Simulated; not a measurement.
# H_Br in Li₆MgBr₈: formation energy and charge states

H on a Br site (H_Br) in Li₆MgBr₈ (Fm3̄m), in a supercell of 60 atoms. The energies are r²SCAN results of an electronic-structure code, at geometries from PBEsol. Formation energies are given with chemical potentials of the pure elements. For Br that is the Br-rich limit. Other conditions shift all charge states alike, by an amount that depends on the compounds of H too. Each straight piece belongs to one charge state, whose charge is the slope; dots mark the transition levels.

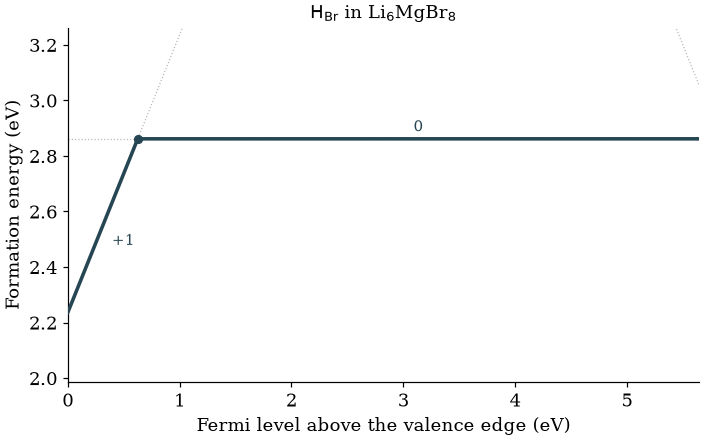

## Read from the plot

1. Which charge state is the lowest with the Fermi level 4.5 eV above the valence edge, and what does the defect cost there?
2. Where is the level ε(+1/0)?
3. Does it act as a donor or an acceptor when the Fermi level is in the middle of the gap?

## Answers

1. 0, at 2.86 eV.
2. 0.63 eV above the valence edge, which is 5.02 eV below the conduction edge.
3. Neither: it is neutral there.

Charge states from +1 to −1 were run. Charged states carry corrections for the periodic images and the potential's zero, of up to 0.36 eV. The gap is 5.65 eV in r²SCAN, as a rule still less than the measured one. The chemical potential of H is that of the pure element; where a compound with the host's elements holds it more firmly, the true limit is lower, which raises all these energies alike and leaves the levels alone. Whether Li₆MgBr₈ takes this structure at room conditions isn't tested here.

Unless a measurement is named, the values are calculated.

Wall times in the study that this comes from, which may hold more runs than are used here, all on 4 threads of Arm Neoverse V1, shared host:

| run | level | formula | atoms | charge | k-mesh | cutoff | wall time |
| --- | --- | --- | --- | --- | --- | --- | --- |
| SCF | r2SCAN, spin-polarised | Li24Mg4HBr31 | 60 | -1 | 1×1×1 | 500 eV | 1.7 min |
| SCF | r2SCAN | Li24Mg4HBr31 | 60 | 0 | 1×1×1 | 500 eV | 29 s |
| SCF | r2SCAN, spin-polarised | Li24Mg4HBr31 | 60 | +1 | 1×1×1 | 500 eV | 98 s |
| SCF | r2SCAN | Li6MgBr8 | 60 | 0 | 1×1×1 | 500 eV | 22 s |
| SCF and bands | r2SCAN | Li6MgBr8 | 15 | 0 | 5×5×5 | 500 eV | 31 s |
| place-levels (post-processing) | r2SCAN | Li24Mg4HBr31 | 60 | 0 | – | – | 0.24 s |

Each time is that of one step. Some steps read the files of earlier runs, which need not all be listed here.
